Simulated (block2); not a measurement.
**HO2 (hydroperoxy) at DMRG/STO-3G**

What is the vertical electron affinity of HO2 (hydroperoxy) at DMRG/STO-3G? 

The results are computed with block2 0.5.4.

2 further runs of the same task are left out: 2 set aside as unsound or not needed.

## (1) The system as given

The species is HO2 (3 atoms), meant as a doublet with charge 0. SMILES: `[O]O`. Geometry: relaxed at GFN2-xTB.

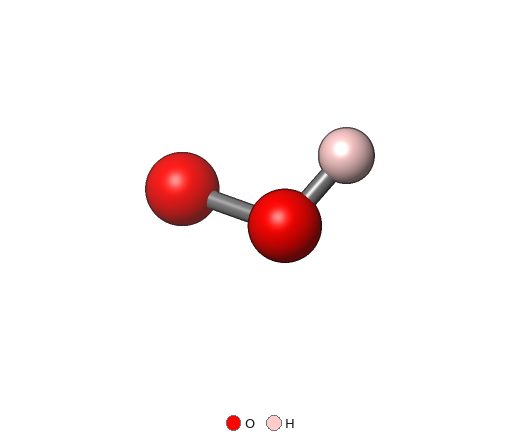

Viewed from a chosen angle; oxygen red, hydrogen pink.

## (2) The energy at DMRG/STO-3G

Contents of prepare.py:

```python
from pyscf import ao2mo, cc, dft, gto, mcscf, mp, scf
from pyscf.tools import fcidump

mol = gto.M(atom="""
O     -0.366460     0.947510    -0.094170
O     -0.239810    -0.346560    -0.168450
H      0.606270    -0.600950     0.262620
""", basis="sto-3g", charge=0, spin=1, verbose=4, max_memory=2000)
print("nao = %d" % (mol.nao))
mf = scf.ROHF(mol)
mf.conv_tol = 1e-10
mf.max_cycle = 200
mf.kernel()
if not mf.converged:
    mf = mf.newton().run(mf.mo_coeff, mf.mo_occ)
print("E(HF) = %.10f" % (mf.e_tot))
# single-reference ladder for comparison
ref = scf.UHF(mol).run(mf.make_rdm1(), conv_tol=1e-10)
pt = mp.MP2(ref, frozen=2).run()
mycc = cc.CCSD(ref, frozen=2)
mycc.max_cycle = 150
mycc.kernel()
print(f"MP2 total energy = {pt.e_tot:.10f}")
if mycc.converged:
    print(f"E(CCSD) = {mycc.e_tot:.10f}")
    print(f"CCSD(T) total energy = {mycc.e_tot + mycc.ccsd_t():.10f}")
# a few density functionals on the same geometry and basis
ks = dft.UKS(mol, xc="camb3lyp").set(conv_tol=1e-9, verbose=3).run(mf.make_rdm1())
if ks.converged:
    print("E(CAM-B3LYP) = %.8f" % (ks.e_tot))
ks = dft.UKS(mol, xc="r2scan").set(conv_tol=1e-9, verbose=3).run(mf.make_rdm1())
if ks.converged:
    print("E(r2SCAN) = %.8f" % (ks.e_tot))
ks = dft.UKS(mol, xc="blyp").set(conv_tol=1e-9, verbose=3).run(mf.make_rdm1())
if ks.converged:
    print("E(BLYP) = %.8f" % (ks.e_tot))
ks = dft.UKS(mol, xc="b3lyp").set(conv_tol=1e-9, verbose=3).run(mf.make_rdm1())
if ks.converged:
    print(f"E(B3LYP) = {ks.e_tot:.8f}")
# rotate to MP2 natural orbitals
occ_no, mo = mcscf.addons.make_natural_orbitals(mp.MP2(mf.to_uhf(), frozen=2).run())
mf.mo_coeff = mo
# write the integrals of the correlated orbitals
cas = mcscf.CASCI(mf, 9, 13)
h1, ecore = cas.get_h1eff()
fcidump.from_integrals("FCIDUMP", h1, cas.get_h2eff(), 9, 13, nuc=ecore, ms=1)
# FCI check
ci = mcscf.CASCI(mf, 9, (7, 6))
ci.fix_spin_(ss=0.75)
ci.fcisolver.conv_tol = 1e-10
ci.fcisolver.max_cycle = 200
ci.kernel()
print(f"FCI energy = {ci.e_tot:.10f}")
```

Contents of dmrg.conf:

```
sym c1
orbitals FCIDUMP
nelec 13
spin 1
irrep 1
occ 2 2 2 2 2 2 1 0 0
cbias 0.1
schedule
0 50 1E-08 1E-04
2 100 1E-08 1E-05
6 100 1E-09 0.0
end
maxiter 12
sweep_tol 1E-06
fiedler
mem 2g
num_thrds 1
prefix ./tmp
outputlevel 1
onepdm
```

Command:

```sh
$ python prepare.py && block2main dmrg.conf
```

Output:

```text
$ python prepare.py

[INPUT] verbose = 4
[INPUT] num. atoms = 3
[INPUT] num. electrons = 17
[INPUT] charge = 0
[INPUT] spin (= nelec alpha-beta = 2S) = 1
[INPUT] symmetry False subgroup None
[INPUT] Mole.unit = angstrom
[INPUT] Symbol           X                Y                Z      unit          X                Y                Z       unit  Magmom
[INPUT]  1 O     -0.366460000000   0.947510000000  -0.094170000000 AA   -0.692509035608   1.790534400287  -0.177955509150 Bohr   0.0
[INPUT]  2 O     -0.239810000000  -0.346560000000  -0.168450000000 AA   -0.453175221932  -0.654903485729  -0.318324365683 Bohr   0.0
[INPUT]  3 H      0.606270000000  -0.600950000000   0.262620000000 AA    1.145684257540  -1.135630914557   0.496279874833 Bohr   0.0

nuclear repulsion = 32.5829639831539
number of shells = 7
number of NR pGTOs = 33
number of NR cGTOs = 11
basis = sto-3g
ecp = {}
CPU time:         0.63
nao = 11

******** <class 'pyscf.scf.rohf.ROHF'> ********
method = ROHF
initial guess = minao
damping factor = 0
level_shift factor = 0
DIIS = <class 'pyscf.scf.diis.CDIIS'>
diis_start_cycle = 1
diis_space = 8
diis_damp = 0
SCF conv_tol = 1e-10
SCF conv_tol_grad = None
SCF max_cycles = 200
direct_scf = True
direct_scf_tol = 1e-13
chkfile to save SCF result = tmpokn85xa9
max_memory 2000 MB (current use 106 MB)
num. doubly occ = 8  num. singly occ = 1
Set gradient conv threshold to 1e-05
init E= -148.112246170499
[... the frontier-level lines of each cycle are left out ...]
cycle= 1 E= -148.119974109694  delta_E= -0.00773  |g|=  0.3  |ddm|=  1.7
cycle= 2 E= -148.173081765036  delta_E= -0.0531  |g|= 0.197  |ddm|= 0.492
cycle= 3 E= -148.184942174281  delta_E= -0.0119  |g|= 0.0645  |ddm|= 0.124
cycle= 4 E= -148.190019897375  delta_E= -0.00508  |g|= 0.0389  |ddm|= 0.135
cycle= 5 E= -148.191211504557  delta_E= -0.00119  |g|= 0.0031  |ddm|= 0.0821
cycle= 6 E= -148.191221802325  delta_E= -1.03e-05  |g|= 0.000669  |ddm|= 0.00791
cycle= 7 E= -148.191222191668  delta_E= -3.89e-07  |g|= 0.00014  |ddm|= 0.00171
cycle= 8 E= -148.191222209635  delta_E= -1.8e-08  |g|= 3.13e-05  |ddm|= 0.00038
cycle= 9 E= -148.191222210345  delta_E= -7.11e-10  |g|= 7.79e-06  |ddm|= 7.44e-05
cycle= 10 E= -148.191222210409  delta_E= -6.3e-11  |g|= 3.07e-06  |ddm|= 3.49e-05
Extra cycle  E= -148.19122221043  delta_E= -2.14e-11  |g|= 2.86e-06  |ddm|= 9.21e-06
converged SCF energy = -148.19122221043
E(HF) = -148.1912222104

******** <class 'pyscf.scf.uhf.UHF'> ********
method = UHF
initial guess = minao
damping factor = 0
level_shift factor = 0
DIIS = <class 'pyscf.scf.diis.CDIIS'>
diis_start_cycle = 1
diis_space = 8
diis_damp = 0
SCF conv_tol = 1e-10
SCF conv_tol_grad = None
SCF max_cycles = 50
direct_scf = True
direct_scf_tol = 1e-13
chkfile to save SCF result = tmpapioy4os
max_memory 2000 MB (current use 111 MB)
number electrons alpha = 9  beta = 8
Set gradient conv threshold to 1e-05
init E= -148.19122221043
cycle= 1 E= -148.191871885937  delta_E= -0.00065  |g|= 0.0132  |ddm|= 0.0327
cycle= 2 E= -148.192038316582  delta_E= -0.000166  |g|= 0.00729  |ddm|= 0.016
cycle= 3 E= -148.192132729094  delta_E= -9.44e-05  |g|= 0.00288  |ddm|= 0.0187
cycle= 4 E= -148.192160421141  delta_E= -2.77e-05  |g|= 0.000385  |ddm|= 0.0176
cycle= 5 E= -148.192160709103  delta_E= -2.88e-07  |g|= 0.000204  |ddm|= 0.00131
cycle= 6 E= -148.192160799829  delta_E= -9.07e-08  |g|= 0.000103  |ddm|= 0.000646
cycle= 7 E= -148.19216083033  delta_E= -3.05e-08  |g|= 2.75e-05  |ddm|= 0.000541
cycle= 8 E= -148.192160832113  delta_E= -1.78e-09  |g|= 6.89e-06  |ddm|= 0.000136
cycle= 9 E= -148.192160832193  delta_E= -8.01e-11  |g|= 1.37e-06  |ddm|= 2.29e-05
Extra cycle  E= -148.192160832196  delta_E= -2.67e-12  |g|= 7.57e-07  |ddm|= 2.27e-06
converged SCF energy = -148.192160832196  <S^2> = 0.75320971  2S+1 = 2.0032071

******** <class 'pyscf.mp.ump2.UMP2'> ********
nocc = (np.int64(7), np.int64(6)), nmo = (9, 9)
frozen orbitals 2
max_memory 2000 MB (current use 120 MB)
E(UMP2) = -148.250469640182  E_corr = -0.0583088079866815
E(SCS-UMP2) = -148.254985143996  E_corr = -0.0628243118001042
E_corr(same-spin) = -0.00824568205836181
E_corr(oppo-spin) = -0.0500631259283197

******** <class 'pyscf.cc.uccsd.UCCSD'> ********
CC2 = 0
CCSD nocc = (np.int64(7), np.int64(6)), nmo = (9, 9)
frozen orbitals 2
max_cycle = 150
direct = 0
conv_tol = 1e-07
conv_tol_normt = 1e-06
diis_space = 6
diis_start_cycle = 0
diis_start_energy_diff = 1e+09
max_memory 2000 MB (current use 120 MB)
Init t2, MP2 energy = -0.0583088096990265
Init E_corr(UCCSD) = -0.0583088096996084
cycle = 1  E_corr(UCCSD) = -0.070865718081754  dE = -0.0125569084  norm(t1,t2) = 0.0604797
cycle = 2  E_corr(UCCSD) = -0.0759227892976845  dE = -0.00505707122  norm(t1,t2) = 0.0329135
cycle = 3  E_corr(UCCSD) = -0.0816840335697389  dE = -0.00576124427  norm(t1,t2) = 0.0213563
cycle = 4  E_corr(UCCSD) = -0.0815885553732158  dE = 9.54781965e-05  norm(t1,t2) = 0.00612304
cycle = 5  E_corr(UCCSD) = -0.0816679960346864  dE = -7.94406615e-05  norm(t1,t2) = 0.00138826
cycle = 6  E_corr(UCCSD) = -0.0816985459109021  dE = -3.05498762e-05  norm(t1,t2) = 0.000544482
cycle = 7  E_corr(UCCSD) = -0.0816762234431395  dE = 2.23224678e-05  norm(t1,t2) = 0.000177116
cycle = 8  E_corr(UCCSD) = -0.0816817491910441  dE = -5.5257479e-06  norm(t1,t2) = 7.51939e-05
cycle = 9  E_corr(UCCSD) = -0.0816836029239775  dE = -1.85373293e-06  norm(t1,t2) = 3.96868e-05
cycle = 10  E_corr(UCCSD) = -0.0816832711742664  dE = 3.31749711e-07  norm(t1,t2) = 1.33216e-05
cycle = 11  E_corr(UCCSD) = -0.0816825687703085  dE = 7.02403958e-07  norm(t1,t2) = 5.5365e-06
cycle = 12  E_corr(UCCSD) = -0.081682572797437  dE = -4.02712844e-09  norm(t1,t2) = 2.06938e-06
cycle = 13  E_corr(UCCSD) = -0.0816825950722382  dE = -2.22748013e-08  norm(t1,t2) = 1.03083e-06
cycle = 14  E_corr(UCCSD) = -0.0816826035925794  dE = -8.52034111e-09  norm(t1,t2) = 5.02539e-07
UCCSD converged
E(UCCSD) = -148.2738434357883  E_corr = -0.08168260359257935
MP2 total energy = -148.2504696402
E(CCSD) = -148.2738434358
UCCSD(T) correction = -0.00116713984064597
CCSD(T) total energy = -148.2750105756
radial grids:
    Treutler-Ahlrichs [JCP 102, 346 (1995); DOI:10.1063/1.469408] (M4) radial grids

becke partition: Becke, JCP 88, 2547 (1988); DOI:10.1063/1.454033
pruning grids: <function nwchem_prune at 0xe359f8a28180>
grids dens level: 3
symmetrized grids: False
atomic radii adjust function: <function treutler_atomic_radii_adjust at 0xe359f8a28680>
tot grids = 37976
converged SCF energy = -148.772323528956  <S^2> = 0.75056049  2S+1 = 2.0005604
E(CAM-B3LYP) = -148.77232353
radial grids:
    Treutler-Ahlrichs [JCP 102, 346 (1995); DOI:10.1063/1.469408] (M4) radial grids

becke partition: Becke, JCP 88, 2547 (1988); DOI:10.1063/1.454033
pruning grids: <function nwchem_prune at 0xe359f8a28180>
grids dens level: 3
symmetrized grids: False
atomic radii adjust function: <function treutler_atomic_radii_adjust at 0xe359f8a28680>
tot grids = 37976
converged SCF energy = -148.791081030604  <S^2> = 0.75070947  2S+1 = 2.0007093
E(r2SCAN) = -148.79108103
radial grids:
    Treutler-Ahlrichs [JCP 102, 346 (1995); DOI:10.1063/1.469408] (M4) radial grids

becke partition: Becke, JCP 88, 2547 (1988); DOI:10.1063/1.454033
pruning grids: <function nwchem_prune at 0xe359f8a28180>
grids dens level: 3
symmetrized grids: False
atomic radii adjust function: <function treutler_atomic_radii_adjust at 0xe359f8a28680>
tot grids = 37976
converged SCF energy = -148.787906867768  <S^2> = 0.75040729  2S+1 = 2.0004073
E(BLYP) = -148.78790687
radial grids:
    Treutler-Ahlrichs [JCP 102, 346 (1995); DOI:10.1063/1.469408] (M4) radial grids

becke partition: Becke, JCP 88, 2547 (1988); DOI:10.1063/1.454033
pruning grids: <function nwchem_prune at 0xe359f8a28180>
grids dens level: 3
symmetrized grids: False
atomic radii adjust function: <function treutler_atomic_radii_adjust at 0xe359f8a28680>
tot grids = 37976
converged SCF energy = -148.828533505791  <S^2> = 0.75053291  2S+1 = 2.0005328
E(B3LYP) = -148.82853351

******** <class 'pyscf.mp.ump2.UMP2'> ********
nocc = (np.int64(7), np.int64(6)), nmo = (9, 9)
frozen orbitals 2
max_memory 2000 MB (current use 130 MB)
E(UMP2) = -148.249994093118  E_corr = -0.0587718826885226
E(SCS-UMP2) = -148.2543776204  E_corr = -0.0631554099698909
E_corr(same-spin) = -0.00850482606500324
E_corr(oppo-spin) = -0.0502670566235193

******** <class 'pyscf.mcscf.casci.CASCI'> ********
CAS (7e+6e, 9o), ncore = 2, nvir = 0
natorb = False
canonicalization = True
sorting_mo_energy = False
max_memory 2000 MB (current use 130 MB)
******** <class 'pyscf.fci.addons.SpinPenaltyFCISolver'> ********
max. cycles = 200
conv_tol = 1e-10
davidson only = True
linear dependence = 1e-12
level shift = 0.001
max iter space = 12
max_memory 2000 MB
nroots = 1
pspace_size = 400
spin = None
Density matrix diagonal elements [1.99720624 1.99754417 1.99486047 1.96496135 1.9721922  1.95260632
 1.03373697 0.05348625 0.03340603]
CASCI converged
CASCI E = -148.275833411550  E(CI) = -50.9353353517375  S^2 = 0.7500000
FCI energy = -148.2758334116

$ block2main dmrg.conf

********************************** INPUT START **********************************
sym                                                             c1
orbitals                                                   FCIDUMP
nelec                                                           13
spin                                                             1
irrep                                                            1
occ                                              2 2 2 2 2 2 1 0 0
cbias                                                          0.1
maxiter                                                         12
sweep_tol                                                    1E-06
fiedler
mem                                                             2g
num_thrds                                                        1
prefix                                                       ./tmp
outputlevel                                                      1
onepdm
schedule                  Sweep   0-   1 : Mmps =    50 Noise =    0.0001 DavTol =     1e-08
                          Sweep   2-   5 : Mmps =   100 Noise =     1e-05 DavTol =     1e-08
                          Sweep   6-  11 : Mmps =   100 Noise =         0 DavTol =     1e-09
********************************** INPUT END   **********************************

SPIN ADAPTED - REAL DOMAIN - DOUBLE PREC
qc mpo type =  QCTypes.Conventional
 UseMainStack = 0 MinDiskUsage = 1 MinMemUsage = 0 IBuf = 0 OBuf = 0
 FPCompression: prec = 1.00e-16 chunk = 1024
 IMain = 0 B / 134 MB DMain = 0 B / 687 MB ISeco = 0 B / 57.2 MB DSeco = 0 B / 1.01 GB
 OpenMP = 1 TBB = 0 BLIS = 0 MKL = NONE  SeqType = Tasked AlignType = None MKLIntLen = 4
 THREADING = 2 layers : Global | Operator BatchedGEMM
 NUMBER : Global = 1 Operator = 1 Quanta = 0 MKL = 1
 COMPLEX = 1 SINGLE-PREC = 1 KSYMM = 0
using fiedler reorder =  [8 4 2 3 0 5 7 1 6]
read integral finished 0.004604042042046785
integral sym error =            0
MinMPOMemUsage =  False
MPS =  CCRRRRRRR 0 2 < N=13 S=1/2 PG=0 >
GS INIT MPS BOND DIMS =       1     3    10    32    53    55    43    15     4     1
pre-mpo memory usage =  154 MB
build mpo start ...
build mpo finished ... Tread = 0.000 Twrite = 0.000 T = 0.004
simpl mpo start ...
simpl mpo finished ... Tread = 0.000 Twrite = 0.000 T = 0.010
GS MPO BOND DIMS =      14    21    32    47    47    32    21    14     1
build 1pdm mpo 0.04566011903807521
build identity mpo 0.0466144981328398
memory usage =  159 MB
para mpo finished 0.04742949898354709
env init finished 0.07927248300984502

Sweep =    0 | Direction =  forward | Bond dimension =   50 | Noise =  1.00e-04 | Dav threshold =  1.00e-08
Time elapsed =      0.276 | E =    -148.2754939651 | DW = 5.94638e-07

Sweep =    1 | Direction = backward | Bond dimension =   50 | Noise =  1.00e-04 | Dav threshold =  1.00e-08
Time elapsed =      0.406 | E =    -148.2758317750 | DE = -3.38e-04 | DW = 1.27391e-06

Sweep =    2 | Direction =  forward | Bond dimension =  100 | Noise =  1.00e-05 | Dav threshold =  1.00e-08
Time elapsed =      0.555 | E =    -148.2758333924 | DE = -1.62e-06 | DW = 1.91005e-10

Sweep =    3 | Direction = backward | Bond dimension =  100 | Noise =  1.00e-05 | Dav threshold =  1.00e-08
Time elapsed =      0.704 | E =    -148.2758333924 | DE = 3.45e-12 | DW = 4.76072e-10

Sweep =    4 | Direction =  forward | Bond dimension =  100 | Noise =  1.00e-05 | Dav threshold =  1.00e-08
Time elapsed =      0.855 | E =    -148.2758333924 | DE = 8.84e-12 | DW = 1.90460e-10

Sweep =    5 | Direction = backward | Bond dimension =  100 | Noise =  1.00e-05 | Dav threshold =  1.00e-08
Time elapsed =      1.005 | E =    -148.2758333924 | DE = 8.25e-12 | DW = 4.73473e-10

Sweep =    6 | Direction =  forward | Bond dimension =  100 | Noise =  0.00e+00 | Dav threshold =  1.00e-09
Time elapsed =      1.128 | E =    -148.2758334103 | DE = -1.79e-08 | DW = 3.23194e-16

Final canonical form =  LLLLLLLLC 7
DMRG Energy = -148.275833410341079
npdm string = ['(C+D)0']

Build NPDM MPO | Nsites =     9 | Nmaxops =  2 | SymbolFree = T | Cutoff = 0.00e+00
 Site =     0 /     9 .. L =        4 R =        1 M =            0 Tmid = 0.000 T = 0.000
 Site =     1 /     9 .. L =        4 R =       17 M =           17 Tmid = 0.000 T = 0.000
 Site =     2 /     9 .. L =        4 R =       15 M =           15 Tmid = 0.000 T = 0.000
 Site =     3 /     9 .. L =        4 R =       13 M =           13 Tmid = 0.000 T = 0.000
 Site =     4 /     9 .. L =        4 R =       11 M =           11 Tmid = 0.000 T = 0.000
 Site =     5 /     9 .. L =        4 R =        9 M =            9 Tmid = 0.000 T = 0.000
 Site =     6 /     9 .. L =        4 R =        7 M =            7 Tmid = 0.000 T = 0.000
 Site =     7 /     9 .. L =        4 R =        5 M =            5 Tmid = 0.000 T = 0.000
 Site =     8 /     9 .. L =        1 R =        4 M =            4 Tmid = 0.000 T = 0.000
Ttotal =      0.000

Expectation | Direction = backward | BRA bond dimension =  100 | KET bond dimension =  100
Time elapsed =      0.039
NPDM Sorting | Nsites =     9 | Nmaxops =  2 | DotSite = 2 | SymbolFree = T | Compressed = T | LowMem = F | Mem = 648 B
Ttotal =      0.000

DMRG OCC =   1.997 1.998 1.995 1.965 1.972 1.953 1.034 0.053 0.033
```

It took 6.4 s on 1 thread of Arm Neoverse V1, shared host; peak memory 0.17 GiB.

(Continued in part 2 of 2.)
